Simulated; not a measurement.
## V_Ga in GaN (P6_3mc), charge 0

Wanted: the geometry of V_Ga at charge 0 in GaN (P6_3mc), and the states that it brings. We take a cell of 72 host atoms with 1 Ga taken out.

Program: an electronic-structure code. Level of theory: plane-wave PAW DFT, r2SCAN; relaxation and single points of a defect supercell. Results are calculated unless marked as measured.

## (1) Set-up

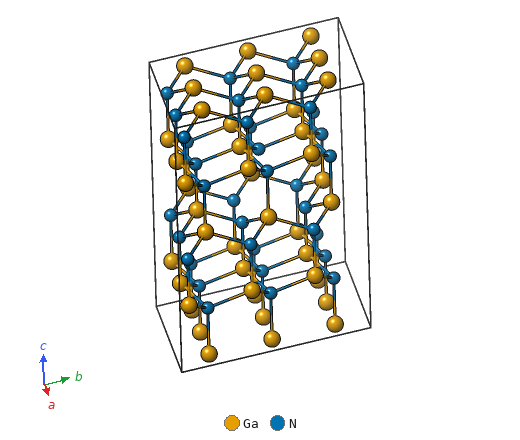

Start, viewed slightly off an axis; gallium orange, nitrogen blue. Some periodic images of atoms are drawn too.

The cell holds 71 atoms: 35 Ga and 36 N. Cell: a = 9.550 Å, b = 9.550 Å, c = 10.368 Å, α = 90.0°, β = 90.0°, γ = 120.0°. It derives from GaN (space group P6_3mc). Nearest the centre at fractional (0.444, 0.556, 0.500): N11 at 1.95 Å, N42 at 1.95 Å, N34 at 1.95 Å, N39 at 1.95 Å, Ga44 at 3.18 Å, Ga13 at 3.18 Å, Ga36 at 3.18 Å, Ga9 at 3.18 Å.

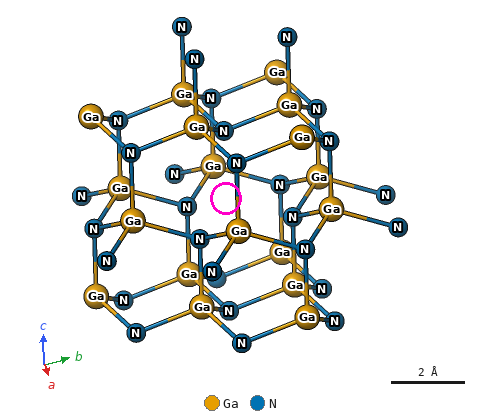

The atoms within 5 Å of the centre. A ring marks the centre wherever it is empty.

Coordinates:

```xyz
71
Lattice="9.5498 0.0000 0.0000 -4.7749 8.2704 0.0000 0.0000 0.0000 10.3677" Properties=species:S:1:pos:R:3 pbc="T T T"
Ga    1.5916    0.9189    2.5873
Ga    0.0000    1.8379    5.1792
N     1.5916    0.9189    4.5405
N     0.0000    1.8379    1.9486
Ga    1.5916    0.9189    7.7711
Ga    0.0000    1.8379   10.3630
N     1.5916    0.9189    9.7243
N     0.0000    1.8379    7.1324
Ga    0.0000    3.6757    2.5873
Ga   -1.5916    4.5947    5.1792
N     0.0000    3.6757    4.5405
N    -1.5916    4.5947    1.9486
Ga    0.0000    3.6757    7.7711
Ga   -1.5916    4.5947   10.3630
N     0.0000    3.6757    9.7243
N    -1.5916    4.5947    7.1324
Ga   -1.5916    6.4325    2.5873
Ga   -3.1833    7.3515    5.1792
N    -1.5916    6.4325    4.5405
N    -3.1833    7.3515    1.9486
Ga   -1.5916    6.4325    7.7711
Ga   -3.1833    7.3515   10.3630
N    -1.5916    6.4325    9.7243
N    -3.1833    7.3515    7.1324
Ga    4.7749    0.9189    2.5873
Ga    3.1833    1.8379    5.1792
N     4.7749    0.9189    4.5405
N     3.1833    1.8379    1.9486
Ga    4.7749    0.9189    7.7711
Ga    3.1833    1.8379   10.3630
N     4.7749    0.9189    9.7243
N     3.1833    1.8379    7.1324
Ga    3.1833    3.6757    2.5873
N     3.1833    3.6757    4.5405
N     1.5916    4.5947    1.9486
Ga    3.1833    3.6757    7.7711
Ga    1.5916    4.5947   10.3630
N     3.1833    3.6757    9.7243
N     1.5916    4.5947    7.1324
Ga    1.5916    6.4325    2.5873
Ga    0.0000    7.3515    5.1792
N     1.5916    6.4325    4.5405
N     0.0000    7.3515    1.9486
Ga    1.5916    6.4325    7.7711
Ga    0.0000    7.3515   10.3630
N     1.5916    6.4325    9.7243
N     0.0000    7.3515    7.1324
Ga    7.9582    0.9189    2.5873
Ga    6.3665    1.8379    5.1792
N     7.9582    0.9189    4.5405
N     6.3665    1.8379    1.9486
Ga    7.9582    0.9189    7.7711
Ga    6.3665    1.8379   10.3630
N     7.9582    0.9189    9.7243
N     6.3665    1.8379    7.1324
Ga    6.3665    3.6757    2.5873
Ga    4.7749    4.5947    5.1792
N     6.3665    3.6757    4.5405
N     4.7749    4.5947    1.9486
Ga    6.3665    3.6757    7.7711
Ga    4.7749    4.5947   10.3630
N     6.3665    3.6757    9.7243
N     4.7749    4.5947    7.1324
Ga    4.7749    6.4325    2.5873
Ga    3.1833    7.3515    5.1792
N     4.7749    6.4325    4.5405
N     3.1833    7.3515    1.9486
Ga    4.7749    6.4325    7.7711
Ga    3.1833    7.3515   10.3630
N     4.7749    6.4325    9.7243
N     3.1833    7.3515    7.1324
```

Screening for the image-charge correction: ε∞ = (5.83, 5.83, 6.02), ε0 = (10.10, 10.10, 11.19), computed on the host (DFPT, PBEsol, on the r2SCAN cell), and a cell off the functional's own equilibrium shifts the ionic part.

The cell's shortest repeat is 9.5 Å.

Spin is on, and the cell's moment is fixed at 1 μB.

## (2) Relaxing the atoms, r2SCAN

Each atom starts 0.05 Å or so off its site in a random direction: a symmetric start keeps its symmetry, and would miss off-centre moves and Jahn–Teller distortions. Forces are taken at one point at (¼, ¼, ¼). The electron count is odd, so at least one spin is unpaired; this run locks the moment at 1 μB.

The input, q0_M1.relax/input.yaml:

```yaml
crystal:
  lattice:
    - [3.18327254, 0.0, 0.0]
    - [-1.59163627, 2.75679489, 0.0]
    - [0.0, 0.0, 5.18383161]
  atoms:
    - { symbol: Ga, position: [0.66666667, 0.33333333, 0.49910624] }
    - { symbol: Ga, position: [0.33333333, 0.66666667, 0.99910624] }
    - { symbol: "N", position: [0.66666667, 0.33333333, 0.87589376] }
    - { symbol: "N", position: [0.33333333, 0.66666667, 0.37589376] }
  supercell: [3, 3, 2]
  defects: [{ vacancy: 33 }]
basis:
  ecutwfc: 500
  xc_grid: 2
hamiltonian:
  xc: r2scan
  pseudopotentials: { kind: paw, paw: { folder: soft_1 } }
kpoints:
  mp_grid: { grid: [1, 1, 1], shift: [0.25, 0.25, 0.25] }
magnetization:
  spin_polarized: true
  initial_magnetization: 1
  spin_locking: { lock_magnetization: hard }
scf:
  occupations: { method: fixed }
  max_iter: 100
output:
  forces: true
  charged_corrections: { epsilon: [5.83, 5.83, 6.02], static_epsilon: [10.1, 10.1, 11.19] }
relax:
  f_tol: 0.02
  max_steps: 80
  random_displacement: { amplitude: 0.05, seed: 3554 }
checkpoint:
  write: "../q0_M1.relax.run"
  compress: false
  write_wavefunctions: true
  write_every: 100000
```

The run is started by

```
> dft run input.yaml --threads 8 --pin off --max-ram 15073MiB --backend cpu --events-out ev --progress --plain --runs-dir out
```

Numbers of over 12 decimals in the logs are rounded to 6 here.

Log:

```text
[... repeated set-up lines and file paths are left out, and long positions are rounded to six places ...]
Warning: This run holds its total moment fixed (magnetization.spin_locking.lock_magnetization: hard) and mixes its density by anderson or broyden (scf.mixing.algorithm, typed or taken by auto). [...]
Engine: dft, aarch64-unknown-linux-gnu
Pseudopotentials: kind: paw
Pseudopotential: Ga, paw, valence charge 13, recommended cutoff 500 eV (meta_gga), soft_1/Ga.paw
Pseudopotential: N, paw, valence charge 5, recommended cutoff 500 eV (meta_gga), soft_1/N.paw
Functional definition: r2SCAN
  parameter k0 = 0.174
  parameter k1 = 0.065
  parameter a1 = 4.9479
  exchange = r2scan_x(k0 = k0, k1 = k1, a1 = a1)
  correlation = r2scan_c
Crystal: 71 atoms, lattice volume = 818.845 Å³
Basis set: ecut = 500 eV, 20899 PW (Γ), exchange–correlation on 144×144×160 points (8 copies of the dense FFT grid, shifted against one another)
Bands: 389, of which v1, the nominal top of the filled ones, is band 318 counted from 1 (317 counted from 0)
Symmetry: 1 space group operations
k-points: 1
Non-local potential: Ga, projectors of the file, l = 0: 2, l = 1: 2, l = 2: 3, l = 3: 1
Non-local potential: N, projectors of the file, l = 0: 2, l = 1: 2, l = 2: 1
PAW form: soft (Blöchl's): semilocal exchange-correlation on the pseudo side does not see the compensation charge
PAW frozen core: Ga, regenerated for the run's functional (the file was generated under x = pbe(κ = 0.804, μ = 0.219515), c = pbe(β = 0.066725))
PAW frozen core: N, regenerated for the run's functional (the file was generated under x = pbe(κ = 0.804, μ = 0.219515), c = pbe(β = 0.066725))
PAW one-centre angular grid: Ga, 590 points (default); XC on 160 Gauss nodes
PAW one-centre angular grid: N, 302 points (default); XC on 160 Gauss nodes
Initial density: superposition of atomic densities (chi_scale 0.1, normalization cell, long waves kept (reshape's long-wave potential 0.24 eV rms))
Starting moments: Σ|m| = 1 μB on 71 of 71 sites
Initial wavefunctions: pseudopotential atomic-orbital guess
Functional: x = r2scan, c = r2scan; τ floored in thin density (d = 2e-4 eV/Å³)
SCF iter   1: F=—  HF=-146567.023863 eV  |F-HF|=—  |Δ(HF+E_count)|=         —  Δρ=5.89e-2 (↑5.67e-2 ↓5.89e-2)  dr2=8.86e1  dr2_τ=2.45e0  dr2_m=2.52e-1  M=1.000 μB ∫|m|=1.069 μB  β_m=1.20  ethr=3.10e-3  ⟨swp⟩=4.0  Hψ=2035  notcnv=0  defer=132
preconditioner: auto → Resta (q_TF=auto, 2.615 Å⁻¹)  ε∞=4.4  [insulator: Δε(μ)=0.240 eV  Ē_g=17.787 eV  n_scr=236 (ndim 8)  ℏωp=32.7 eV  f_vac=0.000  ε∞_Penn≈4.4]
spin=Collinear: Resta preconditioning applied to the charge; magnetization (m = ρ↑ − ρ↓) channel mixes plain (no charge-response kernel on spin).
SCF iter   2: F=—  HF=-146553.508592 eV  |F-HF|=—  |Δ(HF+E_count)|=    1.35e1  Δρ=3.86e-2 (↑3.86e-2 ↓3.72e-2)  dr2=3.61e1  dr2_τ=2.57e-1  dr2_m=1.07e-1  M=1.000 μB ∫|m|=1.651 μB  β_m=1.20  ethr=3.10e-3  ⟨swp⟩=2.5  Hψ=1480  notcnv=0  defer=137  κ⁻¹=1.0e0(r=1)
SCF iter   3: F=—  HF=-146551.809442 eV  |F-HF|=—  |Δ(HF+E_count)|=    1.70e0  Δρ=2.55e-2 (↑2.55e-2 ↓2.41e-2)  dr2=1.49e1  dr2_τ=2.64e-1  dr2_m=1.16e-1  M=1.000 μB ∫|m|=1.999 μB  β_m=1.20  ethr=3.10e-3  ⟨swp⟩=2.0  Hψ=1347  notcnv=0  defer=139  κ⁻¹=5.4e-1(r=2)
SCF iter   4: F=—  HF=-146551.307486 eV  |F-HF|=—  |Δ(HF+E_count)|=   5.02e-1  Δρ=1.48e-2 (↑1.48e-2 ↓1.42e-2)  dr2=4.78e0  dr2_τ=4.04e-2  dr2_m=8.48e-2  M=1.000 μB ∫|m|=2.738 μB  β_m=1.20  ethr=2.35e-3  ⟨swp⟩=2.0  Hψ=813  notcnv=0  defer=136  κ⁻¹=2.6e-2(r=3)
SCF iter   5: F=—  HF=-146551.113738 eV  |F-HF|=—  |Δ(HF+E_count)|=   1.94e-1  Δρ=6.97e-3 (↑6.97e-3 ↓6.35e-3)  dr2=1.15e0  dr2_τ=9.07e-3  dr2_m=1.73e-2  M=1.000 μB ∫|m|=3.123 μB  β_m=1.20  ethr=7.53e-4  ⟨swp⟩=3.0  Hψ=1225  notcnv=0  defer=139  κ⁻¹=7.5e-3(r=4)
SCF iter   6: F=—  HF=-146551.143490 eV  |F-HF|=—  |Δ(HF+E_count)|=   2.98e-2  Δρ=4.23e-3 (↑2.92e-3 ↓4.23e-3)  dr2=3.35e-1  dr2_τ=4.19e-3  dr2_m=1.92e-2  M=1.000 μB ∫|m|=3.026 μB  β_m=1.20  ethr=1.81e-4  ⟨swp⟩=3.0  Hψ=1329  notcnv=0  defer=137  κ⁻¹=2.7e-3(r=5)
SCF iter   7: F=—  HF=-146551.205254 eV  |F-HF|=—  |Δ(HF+E_count)|=   6.18e-2  Δρ=2.88e-3 (↑1.93e-3 ↓2.88e-3)  dr2=1.95e-1  dr2_τ=1.36e-3  dr2_m=5.93e-3  M=1.000 μB ∫|m|=2.973 μB  β_m=1.20  ethr=5.28e-5  ⟨swp⟩=3.0  Hψ=1363  notcnv=0  defer=139  κ⁻¹=6.4e-4(r=6)
SCF iter   8: F=—  HF=-146551.233089 eV  |F-HF|=—  |Δ(HF+E_count)|=   2.78e-2  Δρ=1.55e-3 (↑1.55e-3 ↓1.35e-3)  dr2=6.91e-2  dr2_τ=5.40e-4  dr2_m=1.37e-3  M=1.000 μB ∫|m|=3.084 μB  β_m=1.20  ethr=3.07e-5  ⟨swp⟩=3.0  Hψ=1343  notcnv=0  defer=139  κ⁻¹=2.9e-4(r=7)
SCF iter   9: F=—  HF=-146551.251276 eV  |F-HF|=—  |Δ(HF+E_count)|=   1.82e-2  Δρ=9.49e-4 (↑9.21e-4 ↓9.49e-4)  dr2=2.72e-2  dr2_τ=1.66e-4  dr2_m=2.17e-4  M=1.000 μB ∫|m|=3.106 μB  β_m=1.20  ethr=1.09e-5  ⟨swp⟩=3.0  Hψ=1231  notcnv=0  defer=139  κ⁻¹=1.5e-4(r=8)
SCF iter  10: F=—  HF=-146551.263371 eV  |F-HF|=—  |Δ(HF+E_count)|=   1.21e-2  Δρ=5.80e-4 (↑4.11e-4 ↓5.80e-4)  dr2=8.71e-3  dr2_τ=6.83e-5  dr2_m=3.71e-4  M=1.000 μB ∫|m|=3.107 μB  β_m=1.20  ethr=4.29e-6  ⟨swp⟩=3.0  Hψ=1254  notcnv=0  defer=139  κ⁻¹=6.3e-5(r=8)
SCF iter  11: F=—  HF=-146551.265721 eV  |F-HF|=—  |Δ(HF+E_count)|=   2.35e-3  Δρ=5.37e-4 (↑3.30e-4 ↓5.37e-4)  dr2=9.03e-3  dr2_τ=7.12e-5  dr2_m=3.24e-4  M=1.000 μB ∫|m|=3.118 μB  β_m=1.20  ethr=1.37e-6  ⟨swp⟩=2.5  Hψ=1357  notcnv=0  defer=139  κ⁻¹=9.4e-5(r=8)
SCF iter  12: F=—  HF=-146551.265478 eV  |F-HF|=—  |Δ(HF+E_count)|=   2.43e-4  Δρ=3.86e-4 (↑3.22e-4 ↓3.86e-4)  dr2=5.30e-3  dr2_τ=3.36e-5  dr2_m=1.23e-4  M=1.000 μB ∫|m|=3.120 μB  β_m=1.20  ethr=1.37e-6  ⟨swp⟩=2.0  Hψ=1224  notcnv=0  defer=139  κ⁻¹=4.2e-5(r=8)
SCF iter  13: F=—  HF=-146551.265815 eV  |F-HF|=—  |Δ(HF+E_count)|=   3.37e-4  Δρ=4.19e-4 (↑1.48e-4 ↓4.19e-4)  dr2=2.46e-3  dr2_τ=3.98e-5  dr2_m=2.57e-4  M=1.000 μB ∫|m|=3.116 μB  β_m=1.20  ethr=8.35e-7  ⟨swp⟩=2.5  Hψ=1229  notcnv=0  defer=139  κ⁻¹=3.1e-5(r=8)
SCF iter  14: F=—  HF=-146551.265970 eV  |F-HF|=—  |Δ(HF+E_count)|=   1.55e-4  Δρ=1.82e-4 (↑7.60e-5 ↓1.82e-4)  dr2=5.01e-4  dr2_τ=5.70e-6  dr2_m=3.81e-5  M=1.000 μB ∫|m|=3.114 μB  β_m=1.20  ethr=3.87e-7  ⟨swp⟩=2.5  Hψ=1228  notcnv=0  defer=139  κ⁻¹=9.2e-5(r=8)
SCF iter  15: F=—  HF=-146551.266025 eV  |F-HF|=—  |Δ(HF+E_count)|=   5.45e-5  Δρ=1.12e-4 (↑5.08e-5 ↓1.12e-4)  dr2=2.20e-4  dr2_τ=2.31e-6  dr2_m=1.23e-5  M=1.000 μB ∫|m|=3.113 μB  β_m=1.20  ethr=7.89e-8  ⟨swp⟩=2.0  Hψ=1225  notcnv=0  defer=139  κ⁻¹=9.6e-5(r=8)
[...]
relax step  10: F+E_penalty+E_count = -146553.64755048 eV  Δ(F+E_penalty+E_count) = -6.163e-3 eV  max|allowed force component| = 3.637e-2 eV/Å  Δτ_max = 0.0213 Å  (11 SCF iters, accepted)
SCF iter   1: F=—  HF=-146553.646564 eV  |F-HF|=—  |Δ(HF+E_count)|=         —  Δρ=3.27e-4 (↑2.69e-4 ↓3.27e-4)  dr2=1.12e-3  dr2_τ=6.61e-4  dr2_m=1.22e-4  M=1.000 μB ∫|m|=3.106 μB  β_m=1.20  ethr=1.77e-6  ⟨swp⟩=4.0  Hψ=1755  notcnv=0  defer=139
SCF iter   2: F=—  HF=-146553.647638 eV  |F-HF|=—  |Δ(HF+E_count)|=   1.07e-3  Δρ=1.91e-4 (↑1.91e-4 ↓1.86e-4)  dr2=4.21e-4  dr2_τ=2.10e-6  dr2_m=2.76e-6  M=1.000 μB ∫|m|=3.107 μB  β_m=1.20  ethr=1.76e-7  ⟨swp⟩=2.0  Hψ=1486  notcnv=0  defer=135  κ⁻¹=1.0e0(r=1)
SCF iter   3: F=—  HF=-146553.647604 eV  |F-HF|=—  |Δ(HF+E_count)|=   3.43e-5  Δρ=1.19e-4 (↑1.17e-4 ↓1.19e-4)  dr2=1.62e-4  dr2_τ=7.25e-7  dr2_m=4.83e-7  M=1.000 μB ∫|m|=3.108 μB  β_m=1.20  ethr=6.62e-8  ⟨swp⟩=2.0  Hψ=1074  notcnv=0  defer=128  κ⁻¹=7.1e-2(r=2)
SCF iter   4: F=—  HF=-146553.647623 eV  |F-HF|=—  |Δ(HF+E_count)|=   1.92e-5  Δρ=4.06e-5 (↑4.06e-5 ↓3.93e-5)  dr2=2.50e-5  dr2_τ=2.84e-7  dr2_m=2.01e-7  M=1.000 μB ∫|m|=3.108 μB  β_m=1.20  ethr=2.55e-8  ⟨swp⟩=2.0  Hψ=1218  notcnv=0  defer=128  κ⁻¹=1.6e-2(r=3)
SCF iter   5: F=—  HF=-146553.648140 eV  |F-HF|=—  |Δ(HF+E_count)|=   5.17e-4  Δρ=1.59e-5 (↑1.52e-5 ↓1.59e-5)  dr2=6.50e-6  dr2_τ=4.92e-8  dr2_m=9.83e-8  M=1.000 μB ∫|m|=3.107 μB  β_m=1.20  ethr=3.94e-9  ⟨swp⟩=2.0  Hψ=1246  notcnv=0  defer=128  κ⁻¹=2.5e-3(r=4)
SCF iter   6: F=—  HF=-146553.648142 eV  |F-HF|=—  |Δ(HF+E_count)|=   2.15e-6  Δρ=1.04e-5 (↑1.00e-5 ↓1.04e-5)  dr2=2.87e-6  dr2_τ=1.54e-8  dr2_m=2.43e-8  M=1.000 μB ∫|m|=3.108 μB  β_m=1.20  ethr=1.02e-9  ⟨swp⟩=2.0  Hψ=1246  notcnv=0  defer=128  κ⁻¹=9.0e-4(r=5)
SCF iter   7: F=—  HF=-146553.648143 eV  |F-HF|=—  |Δ(HF+E_count)|=   7.37e-7  Δρ=5.05e-6 (↑4.94e-6 ↓5.05e-6)  dr2=6.87e-7  dr2_τ=4.73e-9  dr2_m=1.16e-8  M=1.000 μB ∫|m|=3.108 μB  β_m=1.20  ethr=4.51e-10  ⟨swp⟩=2.0  Hψ=1251  notcnv=0  defer=128  κ⁻¹=1.6e-4(r=6)
SCF iter   8: F=-146553.648143 eV  HF=-146553.648143 eV  |F-HF|=6.04e-8  |Δ(HF+E_count)|=   6.52e-9  Δρ=1.49e-6 (↑1.49e-6 ↓1.44e-6)  dr2=5.52e-8  dr2_τ=6.71e-10  dr2_m=1.38e-9  M=1.000 μB ∫|m|=3.108 μB  ethr=1.57e-11  ⟨swp⟩=2.0  Hψ=2699  notcnv=0
SCF 11 converged in 8 iterations: F = -146553.648143 eV  dr2 = 5.52e-8
relax step  11: F+E_penalty+E_count = -146553.64814299 eV  Δ(F+E_penalty+E_count) = -5.925e-4 eV  max|allowed force component| = 6.474e-3 eV/Å  Δτ_max = 0.0048 Å  (8 SCF iters, accepted)
NSCF: frozen V_eff on 1 k-points
the band table was solved once a step of the walk had ended and its energy, with any forces and stress, was formed, with the checks that follow a solve (2955 applications of the Hamiltonian). They found nothing against the state; [...]
iter 1 solved again at ethr=8.71e-12 eV; its pass at ethr=3.10e-3 eV (dr2=5.53e-8 eV) is discarded
SCF iter   1: F=—  HF=-146553.648143 eV  |F-HF|=—  |Δ(HF+E_count)|=         —  Δρ=1.48e-6 (↑1.48e-6 ↓1.44e-6)  dr2=5.52e-8  dr2_τ=6.71e-10  dr2_m=1.38e-9  M=1.000 μB ∫|m|=3.108 μB  β_m=1.20  ethr=8.71e-12  ⟨swp⟩=1.0  Hψ=2164  notcnv=0
SCF iter   2: F=-146553.648143 eV  HF=-146553.648143 eV  |F-HF|=3.97e-8  |Δ(HF+E_count)|=   3.81e-8  Δρ=9.83e-7 (↑9.83e-7 ↓9.57e-7)  dr2=2.60e-8  dr2_τ=1.97e-10  dr2_m=1.02e-10  M=1.000 μB ∫|m|=3.108 μB  ethr=8.69e-12  ⟨swp⟩=3.0  Hψ=1986  notcnv=0
SCF 12 converged in 2 iterations: F = -146553.648143 eV  dr2 = 2.60e-8
NSCF: frozen V_eff on 1 k-points
the band table was solved once a step of the walk had ended and its energy, with any forces and stress, was formed, with the checks that follow a solve (2232 applications of the Hamiltonian). They found nothing against the state; [...]
SCF converged after 2 iterations
Stability not checked: this state was not tested for a lower state beside it, because the mixer in use, unlike msr1, does not test its closes by its own steps (another_mixer; see scf.mixing.algorithm and scf.lower_state_search)
Magnetization: 1.0000 μB (318.0000 up, 317.0000 down)
Absolute magnetization: 3.1158 μB (∫|ρ↑−ρ↓|, with the PAW one-centre terms)
Spin contamination: 0.9825 ħ² per cell (⟨S²⟩ above its minimum at these occupations)
Per-site moments (μB) at R_I (Å): [(6.88311581126991e-5, 0.801110), (0.0014556, 0.792537), (-0.000319299, 0.797147), [... 68 left out ...]
Free energy (F): -146553.648143 eV
Harris-Foulkes:  -146553.648143 eV  (|F-HF|=3.97e-8)
Internal energy: -146553.648143 eV  (E = F + TS)
E sigma→0 (E₀):  -146553.648143 eV
Fermi energy:    9.255136 (↑ 9.115913, ↓ 9.255136) eV
--- Per-component energies (eV) ---
  E_band       = -723.660237
  E_kinetic    = 8537.113032
  E_local      = -51753.809978  (includes V_loc(G=0)·N_el)
  E_nonlocal   = -1817.901326
  E_hartree    = 32431.550782
  E_xc         = -4111.014028
  E_vxc        = -4979.810735  (∫ρ·V_xc dr)
  E_paw        = -75078.784361  (= ΣΔE_a)
  E_vpaw       = -15844.363226  (= ΣTr[D̂ρ^β])
  E_aug_tail   = 0.000862  (compensation charges beyond the density's cutoff)
  E_vtau       = 272.007235  (kinetic-family band-sum trace: ∫τ·v_τ [+ j·A + Jᵃ·Aᵃ] dr)
  E_ewald      = -54736.881506
  E_core_change = -23.921620  (= ΣΔE_core)
  E_smearing   = -0.000000  (= −TS)
  E_closure    = -0.000000  (closes the sum)
  Σ components = -146553.648143   (vs F -146553.648143, Δ=0.00e0)
--- Forces (eV/Å), atoms counted from 1 ---
  atom   1  Ga     0.00327860    -0.00225577     0.00124848
  atom   2  Ga     0.00186486    -0.00221263    -0.00449771
  [... 6 atoms left out ...]
  atom   9  Ga    -0.00019952     0.00109533     0.00061625
  [... 1 atom left out ...]
  atom  11  N     -0.00187675    -0.00022211     0.00182338
  [... 1 atom left out ...]
  atom  13  Ga     0.00044853    -0.00122527     0.00299487
  [... 19 atoms left out ...]
  atom  33  Ga     0.00171895     0.00148416    -0.00299968
  atom  34  N      0.00056919     0.00001257     0.00107415
  [... 1 atom left out ...]
  atom  36  Ga    -0.00198012    -0.00061893     0.00386525
  [... 2 atoms left out ...]
  atom  39  N      0.00045080    -0.00102749     0.00101820
  atom  40  Ga    -0.00033797    -0.00152902    -0.00244572
  [... 1 atom left out ...]
  atom  42  N     -0.00103107     0.00167462     0.00330869
  [... 1 atom left out ...]
  atom  44  Ga    -0.00048085     0.00249380     0.00057433
  [... 27 atoms left out ...]
  max |Σ_I F_I| component: 8.03e-3 eV/Å
--- Band table (eV) ---
  k-point 0 ↑: bands = ["-7.4939", "-7.3113", "-7.2513", "-7.1949", [... 381 left out ...] "18.2801", "18.3060", "18.3800", "18.4905"]
  k-point 0 ↓: bands = ["-7.4638", "-7.3186", "-7.2070", "-7.1678", [... 381 left out ...] "18.3128", "18.3381", "18.4117", "18.5176"]
--- Relaxed structure (11 steps of the walk, 9 accepted, 0 SCFs on fresh bases) ---
  F+E_penalty+E_count = -146553.64814299 eV   max|allowed force component| = 6.474e-3 eV/Å
  atoms:
    - { symbol: Ga, position: [0.222100, 0.111240, 0.249078] }
    - { symbol: Ga, position: [0.110278, 0.219387, 0.502494] }
    [... 6 atoms left out ...]
    - { symbol: Ga, position: [0.222999, 0.444844, 0.245604] }
    [... 1 atom left out ...]
    - { symbol: N, position: [0.195345, 0.432044, 0.430512] }
    [... 1 atom left out ...]
    - { symbol: Ga, position: [0.226553, 0.446906, 0.746350] }
    [... 19 atoms left out ...]
    - { symbol: Ga, position: [0.555247, 0.444432, 0.245134] }
    - { symbol: N, position: [0.568872, 0.430879, 0.430272] }
    [... 1 atom left out ...]
    - { symbol: Ga, position: [0.553070, 0.446821, 0.746101] }
    [... 2 atoms left out ...]
    - { symbol: N, position: [0.444209, 0.555783, 0.692318] }
    - { symbol: Ga, position: [0.554775, 0.776520, 0.245918] }
    [... 1 atom left out ...]
    - { symbol: N, position: [0.567406, 0.803782, 0.430733] }
    [... 1 atom left out ...]
    - { symbol: Ga, position: [0.552997, 0.773365, 0.746410] }
    [... 27 atoms left out ...]
```

The job ended after 7.6 min (8 threads of Arm Neoverse V2, shared host; peak memory 4.9 GiB).

(Part 1 of 2 ends here.)

[Logs are printed without paths, hosts, clocks, repeated set-up lines and the standing remarks that a program may print on its own settings, such as how far it seeks lower states.]

[Hosts, paths, dates, database ids (printed as entryN), source tags and the programs' standing remarks are cut or masked in the printed files.]

[A defect's name tells the site on which it was built; relaxed atoms can leave that site.]

[For some hosts the program warned that the k-mesh of the response run may be too coarse for force constants and the static dielectric constant; such warnings are not shown here.]
